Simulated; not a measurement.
# Angle-resolved view of the (110) face of bcc Ta (6-atom slab)

Wanted: the bands by layer, the work function or ionisation potential, and valence spectra of the (110) face of bcc Ta (6-atom slab). Spin–orbit coupling is left out of the bands unless a step names it.

Method: DFT, PBEsol, plane-wave PAW, scalar-relativistic; PAW set soft_1.

## (1) The structure

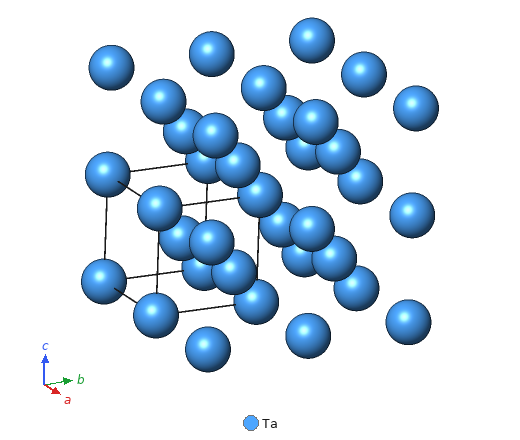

The starting structure, seen slightly off an axis (tantalum blue). 2×2×2 cells are drawn. This picture shows the conventional cell, with its axes. Some periodic images of atoms are drawn too.

## (2) The crystal that the slab is cut from

The crystal itself, as given and without relaxation, is the reference for what the surface changes.

Input file input.yaml:

```yaml
crystal:
  lattice:
    - [-1.65128, 1.65128, 1.65128]
    - [1.65128, -1.65128, 1.65128]
    - [1.65128, 1.65128, -1.65128]
  atoms:
    - { symbol: Ta, position: [0.0, 0.0, 0.0] }
kpoints:
  mp_grid: { grid: [10, 10, 10] }
scf:
  occupations: { method: fermi_dirac, width: 0.05 }
  n_extra_bands: 4
hamiltonian:
  xc: pbesol
  pseudopotentials: { kind: paw, paw: { folder: soft_1 }, xc_functional: pbe }
output:
  forces: true
  stress: true
```

Run with:

```console
dft run input.yaml --threads 4 --pin off --max-ram 14336MiB --backend cpu --events-out ev --progress --plain --runs-dir out
```

Numbers of over 12 decimals in the logs are rounded to 6 here.

Output:

```text
scf.n_extra_bands = 4 over 7 filled bands (N_el = 13.0): the run solves 11 bands
Engine: dft, x86_64-unknown-linux-gnu
Pseudopotentials: kind: paw
Pseudopotential: Ta, paw, valence charge 13, recommended cutoff 420 eV (normal), soft_1/Ta.paw
Functional definition: PBEsol
  exchange = pbesol_x
  correlation = pbesol_c
Crystal: 1 atoms, lattice volume = 18.010 Å³
Basis set: ecut = 420 eV, 369 PW (Γ), exchange–correlation on 40×40×40 points (8 copies of the dense FFT grid, shifted against one another)
Bands: 11, of which v1, the nominal top of the filled ones, is band 7 counted from 1 (6 counted from 0)
Symmetry: 48 space group operations
Space group: Im-3m (ITA 229), of the structure as read, at distance tolerance 2.6e-5 Å
k-points: 47 of 1000
Non-local potential: Ta, projectors of the file, l = 0: 3, l = 1: 2, l = 2: 2, l = 3: 1
PAW form: soft (Blöchl's): semilocal exchange-correlation on the pseudo side does not see the compensation charge
PAW frozen core: Ta, regenerated for the run's functional, and the local potential with it (the file was generated under x = pbe(κ = 0.804, μ = 0.219515), c = pbe(β = 0.066725))
PAW one-centre angular grid: Ta, 590 points (default); XC on 64 Gauss nodes
Initial density: superposition of atomic densities (chi_scale 0.1, normalization cell)
Initial wavefunctions: pseudopotential atomic-orbital guess
Functional: x = pbesol(κ = 0.804, μ = 0.123457), c = pbesol(β = 0.046)
SCF iter   1: F=—  HF=-9807.545936 eV  |F-HF|=—  |Δ(HF+E_count)|=         —  Δρ=4.30e-2  dr2=3.54e-1  ethr=3.10e-3  ⟨swp⟩=5.5  Hψ=2691  notcnv=0
preconditioner: auto → none  [insulator: Δε(μ)=0.212 eV  Ē_g=8.506 eV  σ=0.050 eV  W_gap=0.66  n_scr=0 (ndim 8)  ℏωp=19.6 eV  f_vac=0.000  D(μ)=0.56/eV (n_scr^D=0)  ε∞_Penn≈6.3]
SCF iter   2: F=—  HF=-9807.408071 eV  |F-HF|=—  |Δ(HF+E_count)|=   1.38e-1  Δρ=1.55e-2  dr2=2.40e-2  ethr=2.72e-3  ⟨swp⟩=2.5  Hψ=1183  notcnv=0  defer=7
SCF iter   3: F=—  HF=-9807.403859 eV  |F-HF|=—  |Δ(HF+E_count)|=   4.21e-3  Δρ=4.52e-3  dr2=1.21e-3  ethr=1.85e-4  ⟨swp⟩=2.1  Hψ=799  notcnv=0  defer=7
SCF iter   4: F=—  HF=-9807.403934 eV  |F-HF|=—  |Δ(HF+E_count)|=   7.44e-5  Δρ=1.92e-4  dr2=2.03e-6  ethr=9.30e-6  ⟨swp⟩=1.0  Hψ=510  notcnv=0  defer=7
SCF iter   5: F=—  HF=-9807.403938 eV  |F-HF|=—  |Δ(HF+E_count)|=   4.27e-6  Δρ=3.90e-5  dr2=6.85e-8  ethr=7.69e-10  ⟨swp⟩=4.9  Hψ=1671  notcnv=0
SCF iter   6: F=-9807.403938 eV  HF=-9807.403938 eV  |F-HF|=1.46e-9  |Δ(HF+E_count)|=   2.21e-8  Δρ=6.98e-6  dr2=2.47e-9  ethr=5.27e-10  ⟨swp⟩=2.5  Hψ=1656  notcnv=0
SCF 1 converged in 6 iterations: F = -9807.403938 eV  dr2 = 2.47e-9
  greatest PAW one-centre occupation: 0.999 electrons in one spin orbital (limit 2), on the Ta atom at site 0 (counted from 0), in its partial waves of l = 0
SCF converged after 6 iterations
Free energy (F): -9807.403938 eV
Harris-Foulkes:  -9807.403938 eV  (|F-HF|=1.46e-9)
Internal energy: -9807.394689 eV  (E = F + TS)
E sigma→0 (E₀):  -9807.399313 eV
Entropy (-TS):   -0.009249 eV (-9.249 meV/atom)
Fermi energy:    18.342049 eV
--- Per-component energies (eV) ---
  E_band       = -107.318250
  E_kinetic    = 393.220285
  E_local      = -549.083787  (includes V_loc(G=0)·N_el)
  E_nonlocal   = -8.678987
  E_hartree    = 197.809320
  E_xc         = -318.769604
  E_vxc        = -233.411647  (∫ρ·V_xc dr)
  E_paw        = -8181.294289  (= ΣΔE_a)
  E_vpaw       = -104.983276  (= ΣTr[D̂ρ^β])
  E_aug_tail   = 0.000103  (compensation charges beyond the density's cutoff)
  E_ewald      = -1340.811443
  E_core_change = 0.213713  (= ΣΔE_core)
  E_smearing   = -0.009249  (= −TS)
  E_closure    = 0.000000  (closes the sum)
  Σ components = -9807.403938   (vs F -9807.403938, Δ=0.00e0)
--- Forces (eV/Å), atoms counted from 1 ---
  atom   1  Ta     0.00000000    -0.00000000    -0.00000000
  max |Σ_I F_I| component: 3.29e-31 eV/Å
--- Stress (GPa, compression-positive) ---
       -2.322319      -0.000000       0.000000
        0.000000      -2.322319       0.000000
       -0.000000      -0.000000      -2.322319
  P = ⅓ Tr σ = -2.3223 GPa (-23.223 kbar)
```

The job ended after 1.9 s (4 threads of AMD EPYC (Zen 3), shared host; peak memory 0.28 GiB; 2.3 s of CPU time).

Numbers from this step:

- free energy: -9807.4039 eV
- energy at zero smearing: -9807.3993 eV
- smearing term TS: 0.009249 eV
- Fermi energy: 18.34 eV
- symmetry operations: 48
- pressure: -2.322 GPa

At -2.3 GPa the cell is away from the equilibrium volume of this level: left free, it would shrink.

## (3) Relaxation

System of this step: Ta. The cell holds 6 atoms: 6 Ta. Cell: a = 2.860 Å, b = 4.671 Å, c = 24.676 Å, α = 90.0°, β = 90.0°, γ = 144.7°. It derives from Ta. How the cell was made: stoichiometric; both faces alike. Regions: L1, 1 atom (1 Ta); L2, 1 atom (1 Ta); L3, 1 atom (1 Ta); mid, 1 atom (1 Ta); rest, 2 atoms (2 Ta). Vacuum lies along c.

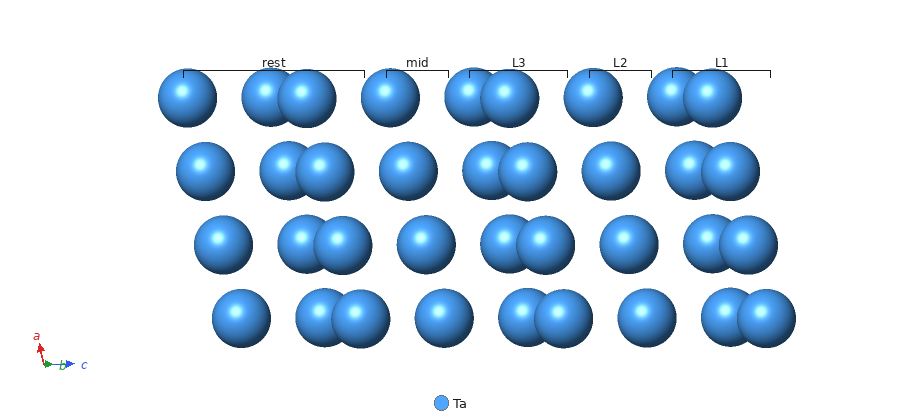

The cell of this step (tantalum blue). 3×1×1 cells are drawn. Some periodic images of atoms are drawn too.

Levels and vacuum steps follow bond lengths, so the atoms are relaxed first. 2 atoms are held to stand for the bulk.

Input file input.yaml:

```yaml
crystal:
  lattice:
    - [2.8601008575, 0.0, 0.0]
    - [-3.81346781, 2.6965289483, 0.0]
    - [0.0, 0.0, 24.6763128564]
  atoms:
    - { symbol: Ta, position: [1.0, 1.0, 0.736589496] }
    - { symbol: Ta, position: [1.0, 0.5, 0.641953698] }
    - { symbol: Ta, position: [1.0, 1.0, 0.547317899] }
    - { symbol: Ta, position: [1.0, 0.5, 0.452682101] }
    - { symbol: Ta, position: [1.0, 1.0, 0.358046302] }
    - { symbol: Ta, position: [1.0, 0.5, 0.263410504] }
kpoints:
  mp_grid: { grid: [18, 18, 1] }
scf:
  occupations: { method: fermi_dirac, width: 0.05 }
  n_extra_bands: 8
hamiltonian:
  xc: pbesol
  pseudopotentials: { kind: paw, paw: { folder: soft_1 }, xc_functional: pbe }
output:
  forces: true
  write_potential: true
  volumetric_format: []
relax:
  f_tol: 0.03
  max_steps: 45
  constraints: [{ sites: [2, 3] }]
```

Output:

```text
[...]
Crystal: 6 atoms, lattice volume = 190.312 Å³
Basis set: ecut = 420 eV, 3733 PW (Γ), exchange–correlation on 40×64×360 points (8 copies of the dense FFT grid, shifted against one another)
Bands: 47, of which v1, the nominal top of the filled ones, is band 39 counted from 1 (38 counted from 0)
Symmetry: 8 space group operations
[...]
k-points: 91 of 324
[...]
SCF iter   1: F=—  HF=-58845.769157 eV  |F-HF|=—  |Δ(HF+E_count)|=         —  Δρ=5.05e-2  dr2=1.14e2  ethr=3.10e-3  ⟨swp⟩=9.1  Hψ=20281  notcnv=0  defer=4
[...]
SCF iter   7: F=-58841.848903 eV  HF=-58841.848912 eV  |F-HF|=8.90e-6  |Δ(HF+E_count)|=   1.04e-5  Δρ=5.28e-5  dr2=1.55e-5  ethr=2.88e-8  ⟨swp⟩=12.0  Hψ=43852  notcnv=0
SCF 1 converged in 7 iterations: F = -58841.848903 eV  dr2 = 1.55e-5
[...]
relax step   1: F+E_penalty+E_count = -58841.84890297 eV  Δ(F+E_penalty+E_count) = +0.000e0 eV  max|allowed force component| = 6.867e-1 eV/Å  Δτ_max = 0.0000 Å  (7 SCF iters, dr2 threshold 2.25e-5 eV, accepted)
[...]
iter 1 solved again at ethr=3.09e-3 eV; its pass at ethr=3.10e-3 eV (dr2=2.41e0 eV) is discarded
[...]
SCF iter   6: F=-58841.909614 eV  HF=-58841.909619 eV  |F-HF|=4.23e-6  |Δ(HF+E_count)|=   3.08e-5  Δρ=5.05e-5  dr2=1.03e-5  ethr=3.78e-8  ⟨swp⟩=14.2  Hψ=46179  notcnv=0
SCF 2 converged in 6 iterations: F = -58841.909614 eV  dr2 = 1.03e-5
relax step   2: F+E_penalty+E_count = -58841.90961446 eV  Δ(F+E_penalty+E_count) = -6.071e-2 eV  max|allowed force component| = 7.123e-1 eV/Å  Δτ_max = 0.1947 Å  (6 SCF iters, dr2 threshold 2.95e-5 eV, accepted)
[...]
SCF iter   6: F=-58841.951742 eV  HF=-58841.951747 eV  |F-HF|=4.36e-6  |Δ(HF+E_count)|=   2.15e-5  Δρ=2.33e-5  dr2=5.42e-6  ethr=4.07e-8  ⟨swp⟩=12.2  Hψ=41930  notcnv=0
SCF 3 converged in 6 iterations: F = -58841.951742 eV  dr2 = 5.42e-6
relax step   3: F+E_penalty+E_count = -58841.95174215 eV  Δ(F+E_penalty+E_count) = -4.213e-2 eV  max|allowed force component| = 1.416e-1 eV/Å  Δτ_max = 0.0775 Å  (6 SCF iters, dr2 threshold 3.17e-5 eV, accepted)
[...]
relax step   4: F+E_penalty+E_count = -58841.95411341 eV  Δ(F+E_penalty+E_count) = -2.371e-3 eV  max|allowed force component| = 5.990e-2 eV/Å  Δτ_max = 0.0542 Å  (6 SCF iters, dr2 threshold 1.25e-6 eV, accepted)
SCF iter   1: F=—  HF=-58841.961477 eV  |F-HF|=—  |Δ(HF+E_count)|=         —  Δρ=2.50e-3  dr2=2.15e-1  ethr=3.03e-3  ⟨swp⟩=2.1  Hψ=6239  notcnv=0  defer=74
[...]
SCF iter   7: F=-58841.956511 eV  HF=-58841.956511 eV  |F-HF|=1.53e-8  |Δ(HF+E_count)|=  6.55e-11  Δρ=2.03e-6  dr2=2.25e-8  ethr=1.28e-10  ⟨swp⟩=11.3  Hψ=33232  notcnv=0
SCF 5 converged in 7 iterations: F = -58841.956511 eV  dr2 = 2.25e-8
relax step   5: F+E_penalty+E_count = -58841.95651052 eV  Δ(F+E_penalty+E_count) = -2.397e-3 eV  max|allowed force component| = 4.586e-3 eV/Å  Δτ_max = 0.0244 Å  (7 SCF iters, accepted)
NSCF: frozen V_eff on 91 k-points
the band table was solved once a step of the walk had ended and its energy, with any forces and stress, was formed, with the checks that follow a solve (22393 applications of the Hamiltonian). They found nothing against the state; the energy, forces and stress were not computed again (output.eigenvalues in the input reference)
WARN: The output density's exchange-correlation potential varies sharply where the density is thin. Do not read a vacuum level from v_tot or v_xc, or from such a field of the output density. On a cell that repeats whose density bears no net charge and no dipole along the vacuum's axis use v_es (v_loc + v_h of the components); under efield.dipole_correction with no amplitude use v_es + v_field, which holds any externa [...]
SCF converged after 7 iterations
Free energy (F): -58841.956511 eV
[...]
Internal energy: -58841.892414 eV  (E = F + TS)
E sigma→0 (E₀):  -58841.924462 eV
Entropy (-TS):   -0.064096 eV (-10.683 meV/atom)
Fermi energy:    8.502123 eV
[...]
--- Forces (eV/Å), atoms counted from 1 ---
  atom   1  Ta     0.00000000     0.00000000    -0.00458576
  atom   2  Ta     0.00000000    -0.00000000     0.00353504
  atom   3  Ta     0.00000000     0.00000000    -0.16404685
  atom   4  Ta     0.00000000    -0.00000000     0.16404685
  atom   5  Ta     0.00000000     0.00000000    -0.00353504
  atom   6  Ta     0.00000000    -0.00000000     0.00458576
  max |Σ_I F_I| component: 3.47e-18 eV/Å
--- Band table (eV; the first three rows and the last of 91) ---
  k-point 0: bands = [... 35 lower, 8.1244, 8.7292, 8.7354, 8.9257, 9.1353, 9.2041, 9.2066, 9.5708, ... 4 higher]
  k-point 1: bands = [... 35 lower, 8.1270, 8.6118, 8.7241, 8.8491, 9.0972, 9.2172, 9.2235, 9.4695, ... 4 higher]
  k-point 2: bands = [... 35 lower, 8.1162, 8.3475, 8.5721, 8.7669, 8.9146, 9.0378, 9.3949, 9.4600, ... 4 higher]
  k-point 90: bands = [... 35 lower, 7.5204, 8.7794, 8.8263, 10.3099, 10.4447, 10.5539, 10.6590, 10.8082, ... 4 higher]
--- Relaxed structure (5 steps of the walk, 5 accepted, 0 SCFs on fresh bases) ---
  F+E_penalty+E_count = -58841.95651052 eV   max|allowed force component| = 4.586e-3 eV/Å
  atoms:
    - { symbol: Ta, position: [1.0, 1.000000, 0.729915] }
    - { symbol: Ta, position: [1.0, 0.500000, 0.640597] }
    - { symbol: Ta, position: [1.0, 1.000000, 0.547318] }
    - { symbol: Ta, position: [1.0, 0.500000, 0.452682] }
    - { symbol: Ta, position: [1.0, 1.000000, 0.359403] }
    - { symbol: Ta, position: [1.0, 0.500000, 0.270085] }
```

Wall time 2.3 min (4 threads); peak memory 0.96 GiB; 7.7 min of CPU time.

Relaxation path:

```csv
step,energy less that of the first step (eV),largest force component (eV/Å)
1,0.0000,0.6867
2,-0.0607,0.7123
3,-0.1028,0.1416
4,-0.1052,0.0599
5,-0.1076,0.0046
```

The run keeps the 8 symmetry operations that it works with, so distortions that break them were not tested.

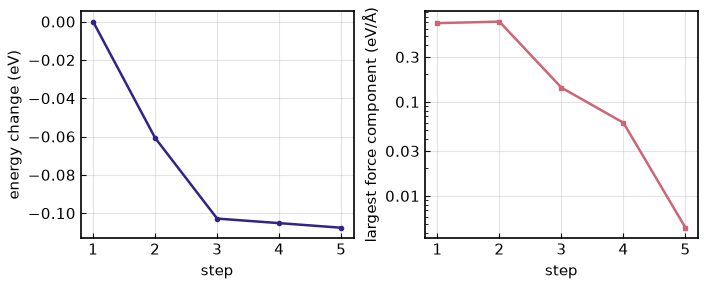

Energy and largest force along the relaxation.

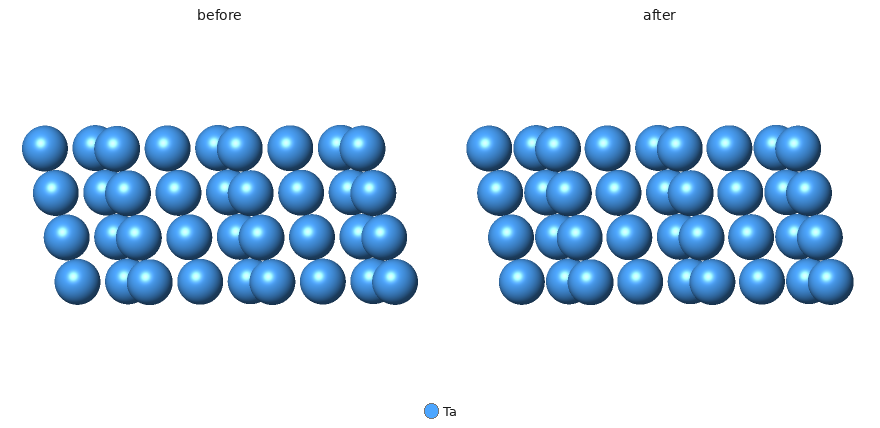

The structure before and after the relaxation, drawn at the same scale.

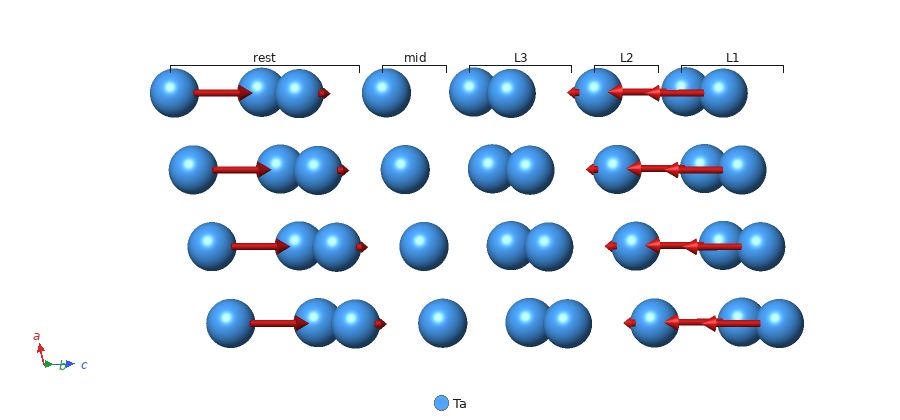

Displacements in the relaxation, exaggerated; the longest in the cell stands for 0.16 Å. 3×1×1 cells are drawn. Some periodic images of atoms are drawn too.

The atoms that moved most (Å):

```csv
atom,dx,dy,dz,length
Ta1,0.000,0.000,-0.165,0.165
Ta6,0.000,0.000,0.165,0.165
Ta2,0.000,0.000,-0.033,0.033
Ta5,0.000,0.000,0.033,0.033
```

Final coordinates:

```xyz
6
Lattice="2.8601 0.0000 0.0000 -3.8135 2.6965 0.0000 0.0000 0.0000 24.6763" Properties=species:S:1:pos:R:3
Ta   -0.9534    2.6965   18.0116
Ta    0.9534    1.3483   15.8076
Ta   -0.9534    2.6965   13.5058
Ta    0.9534    1.3483   11.1705
Ta   -0.9534    2.6965    8.8687
Ta    0.9534    1.3483    6.6647
```

This step gave:

```yaml
free_energy: -58841.9565 eV
energy_at_zero_smearing: -58841.9245 eV
smearing_term_ts: 0.06410 eV
fermi_energy: 8.502 eV
symmetry_operations: 8
work_function_upper_face: 4.803 eV
work_function_lower_face: 4.803 eV
```

The relaxation ends 18 meV an atom lower, with a largest force component of 0.0046 eV/Å on the free atoms.

[end of part 1 of 3]

[Logs are printed without paths, hosts, clocks, repeated set-up lines and the standing remarks that a program may print on its own settings, such as how far it seeks lower states.]

[Hosts, paths, dates, database ids (printed as entryN), source tags and the programs' standing remarks are cut or masked in the printed files.]

[Maps of the electrostatic potential energy from the program leave out the sawtooth potential of an applied field or a dipole correction, so their vacuum need not be flat; work functions include it.]
